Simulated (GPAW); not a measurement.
# The (100) face of wurtzite AlN (16-atom slab): surface electronic structure, part 3 of 3

How far below the vacuum do the levels of the (100) face of wurtzite AlN (16-atom slab) lie, and where along the normal do they sit?

GPAW 26.7.0; DFT, PBEsol, PAW datasets of GPAW, plane waves, scalar-relativistic.

So far: The structure; Relaxing the atoms; Bands by layer.

### 3. Bands by layer (continued)

Peaks of A(k,E) at the labelled points: for each region the eleven nearest the zero at most, each over 6 % of that point's highest, and the highest may be left out; weight and spread sum the levels within three half widths or 0.3 eV, so near peaks share levels. Peaks of the spectral function, the first 40 of 131 rows:

```tsv
point	weight on	E (eV)	A (1/eV)	weight near the peak	rms spread of levels (eV)
X	total	-4.11	7.074	7	0.248
X	total	-3.83	8.13	6	0.166
X	total	-3.35	3.766	3	0.309
X	total	-2.99	3.924	3	0.229
X	total	-2.83	3.839	2	0.108
X	total	-2.15	7.498	5	0.149
X	total	-1.89	6.524	7	0.259
X	total	-1.57	5.636	4	0.165
X	total	-1.05	2.938	1	0
X	total	-0.21	4.397	2	0.022
X	total	4.05	4.369	2	0.007
X	top	-5.53	1.325	0.77	0.092
X	top	-4.53	0.953	0.747	0.207
X	top	-3.85	2.086	1.541	0.152
X	top	-3.35	1.052	0.805	0.261
X	top	-2.79	0.91	0.36	0.091
X	top	-2.15	2.197	1.31	0.133
X	top	-1.55	0.949	0.629	0.17
X	top	-1.05	0.636	0.208	0
X	top	-0.21	1.942	0.911	0.022
X	top	4.05	1.852	0.86	0.007
X	top	5.51	1.356	0.845	0.116
X	middle	-4.59	2.207	1.652	0.203
X	middle	-4.17	2.278	2.383	0.258
X	middle	-3.81	3.058	2.029	0.175
X	middle	-2.99	2.021	1.199	0.172
X	middle	-2.17	2.122	1.686	0.161
X	middle	-1.87	2.761	2.637	0.248
X	middle	-1.59	2.6	1.919	0.155
X	middle	-1.05	1.088	0.375	0
X	middle	-0.21	0.346	0.12	0.022
X	middle	4.05	0.272	0.106	0.007
X	middle	5.37	2.133	1.481	0.163
Γ	total	-4.85	2.843	2	0.172
Γ	total	-4.51	2.902	2	0.172
Γ	total	-3.89	4.652	2	0.003
Γ	total	-3.07	2.838	1	0
Γ	total	-2.45	5.573	3	0.085
Γ	total	-1.63	4.608	4	0.207
Γ	total	-1.39	5.173	3	0.141
```

The planar mean, electrostatic potential oscillates, so the rows of the table below give means over windows of 1.37 Å about each position, cut where the curve ends. Its maxima inside the range that stand out by 2 % of the span (Å: eV): 6.9: -11.9, 8.2: 0.994, 9.6: -8.78, 11.0: 0.799, 12.4: -8.78, 13.7: 0.993, 15.1: -11.9. Its minima: 6.7: -12.4, 7.3: -14.0, 9.3: -12.2, 10.1: -12.3, 11.9: -12.3, 12.7: -12.2, 14.7: -14.0, 15.3: -12.4.

From the valence-band maximum. Table of planar mean, electrostatic potential by z; means over each step:

```tsv
z (Å)	planar mean, electrostatic potential (eV)
0.69	5.68
2.06	5.68
3.43	5.67
4.79	5.35
6.17	-3.98
7.54	-7.84
8.91	-5.78
10.28	-6.61
11.65	-6.14
13.02	-6.26
14.39	-7.22
15.76	-4.77
17.12	5.29
18.50	5.67
19.86	5.68
21.23	5.68
```

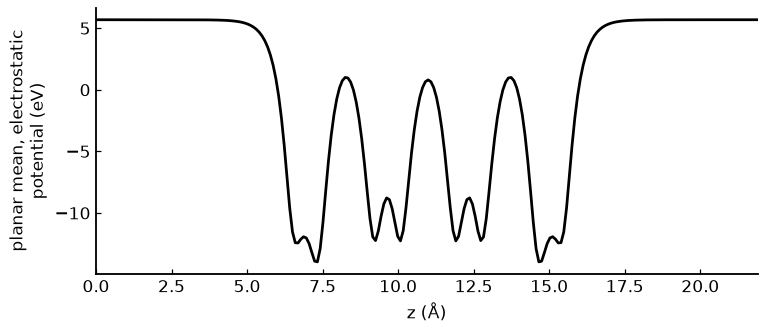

Planar mean, electrostatic potential, plotted against z.

The DOS has structure finer than the step of the table below, so its rows give means over 1 eV, whole bins alone (the curve runs from -16.7 to 6.53 eV). Peaks (eV: height): -12.3: 9.61, -4.9: 10.1, -2.7: 11.5, -1.2: 15.0, -0.1: 15.3, 5.4: 8.05, 6.2: 10.3.

Table of DOS by E, zero at the valence-band maximum; means over each step:

```tsv
E (eV)	DOS (states/eV/cell)
-16	0.0145
-15	2.08
-14	4.97
-13	5.88
-12	3.06
-11	0
-10	0
-9	0
-8	0
-7	3.5e-5
-6	2.61
-5	8.16
-4	5.23
-3	7.34
-2	9.53
-1	10.5
0	4.66
1	0
2	0.00968
3	1.37
4	2.62
5	3.71
6	7.08
```

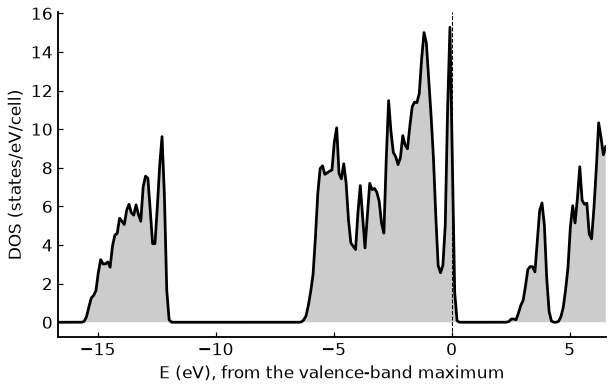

DOS against E.

Electrostatic potential energy averaged over the atom's compensation charge by atom:

```tsv
atom	electrostatic potential energy averaged over the atom's compensation charge (eV)
Al1	-63
N2	-180
Al3	-62
N4	-182
N5	-181
Al6	-62
Al7	-62
N8	-181
Al9	-62
N10	-181
Al11	-62
N12	-181
Al13	-62
N14	-182
N15	-180
Al16	-63
```

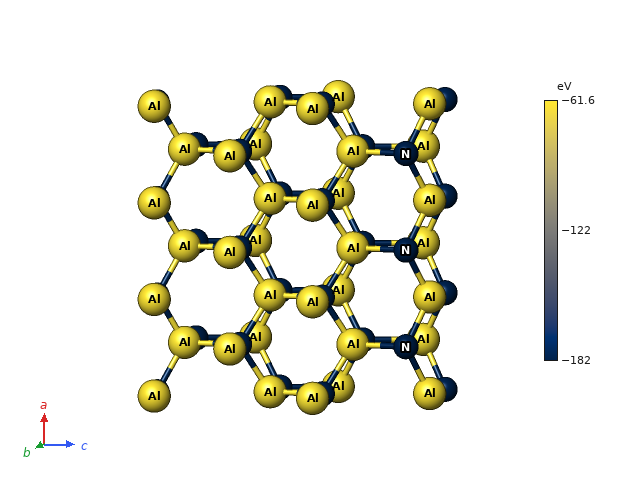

Atoms coloured by electrostatic potential energy averaged over the atom's compensation charge. 3×1×1 cells are drawn. Some periodic images of atoms are drawn too.

States with weight above 0.08 nearest the zero at X of the zone, within the window kept, -6.2 to 6.4 eV (levels that the program groups as degenerate share a row):

```tsv
E (eV)	weight, total	weight, top	weight, middle
-2.23	1.00	0.32	0.30
-2.17	1.00	0.18	0.37
-2.12	1.00	0.47	0.05
-1.91	1.00	0.16	0.35
-1.85	1.00	0.17	0.61
-1.58	1.00	0.07	0.67
-1.53	1.00	0.23	0.28
-1.04	1.00	0.21	0.38
-0.23	1.00	0.44	0.07
-0.18	1.00	0.47	0.05
```

States with weight above 0.08 nearest the zero at Γ of the zone, within the window kept, -6.2 to 6.4 eV (levels that the program groups as degenerate share a row):

```tsv
E (eV)	weight, total	weight, top	weight, middle
-1.30	1.00	0.06	0.72
-0.90	1.00	0.37	0.20
-0.81	1.00	0.07	0.62
-0.73	1.00	0.32	0.22
-0.59	1.00	0.21	0.39
-0.42	1.00	0.12	0.57
-0.29	1.00	0.43	0.10
-0.21	1.00	0.30	0.27
-0.18	1.00	0.42	0.08
-0.07	1.00	0.37	0.16
```

States with weight above 0.08 nearest the zero at Y of the zone, within the window kept, -6.2 to 6.4 eV (levels that the program groups as degenerate share a row):

```tsv
E (eV)	weight, total	weight, top	weight, middle
-3.31	2.00	0.57	0.53
-2.16	1.00	0.00	0.08
-2.16	1.00	0.89	0.08
-1.96	2.00	0.47	0.86
-1.66	2.00	0.17	1.26
-1.46	2.00	0.10	1.53
-1.42	2.00	0.70	0.43
-1.01	2.00	0.22	1.06
-0.43	2.00	0.79	0.26
-0.20	2.00	0.71	0.32
```

States with weight above 0.08 nearest the zero at S of the zone, within the window kept, -6.2 to 6.4 eV (levels that the program groups as degenerate share a row):

```tsv
E (eV)	weight, total	weight, top	weight, middle
-2.98	2.00	0.64	0.45
-2.67	2.00	0.17	1.23
-1.95	2.00	0.44	0.63
-1.61	2.00	0.20	1.42
-1.60	2.00	0.85	0.14
-1.22	2.00	0.15	0.95
-1.13	1.00	0.00	0.19
-1.13	1.00	0.78	0.18
-0.01	2.00	0.89	0.15
3.88	2.00	0.77	0.21
```

The largest force component on a free atom is 0.018 eV/Å, so the atoms are at rest for these settings too.

### 4. Outcome

```yaml
ionisation_potential: 5.68 eV
electron_affinity_kohn_sham: 3.10 eV
states_held_at_the_top: -0.18 eV at X (47 % on each face); -2.12 eV at X (47 % on each face)
```

**Reading.** The valence top of the (100) face of wurtzite AlN (16-atom slab) lies 5.68 eV below the vacuum and the lowest empty level 3.10 eV. The gap on the path is indirect, from a point between X and Γ to Γ. 2 levels of weight over 0.3 between −3.0 and 3.0 eV at the labelled points keep to the outer layers (over 36 % in the top region, under 6 % in the middle), as surface states do (in so thin a slab a quantum-well level with a node in the middle can look the same); of these the nearest to the zero is at -0.18 eV (X). The slab's own atoms span 9.0 Å, so bulk bands appear as a few quantum-well levels, and states of the two faces can mix. The affinity uses the Kohn–Sham gap, which is too small, so the true affinity is lower and the true ionisation potential usually higher.

Wall times of the underlying runs (GPAW, PBEsol, AlN, 16 atoms, cutoff 500 eV), all on 4 MPI ranks of Arm Neoverse V2, shared host:

| run | k-mesh | wall time |
| --- | --- | --- |
| relaxation | 8×4×1 | 8.7 min |
| SCF and bands | 8×6×1 | 3.5 min |

[Logs are printed without paths, hosts, clocks, repeated set-up lines and the standing remarks that a program may print on its own settings, such as how far it seeks lower states.]

[Hosts, paths, dates, database ids (printed as entryN), source tags and the programs' standing remarks are cut or masked in the printed files.]

[Maps of the electrostatic potential energy from the unnamed code leave out the sawtooth potential of an applied field or a dipole correction, so their vacuum need not be flat; work functions include it.]
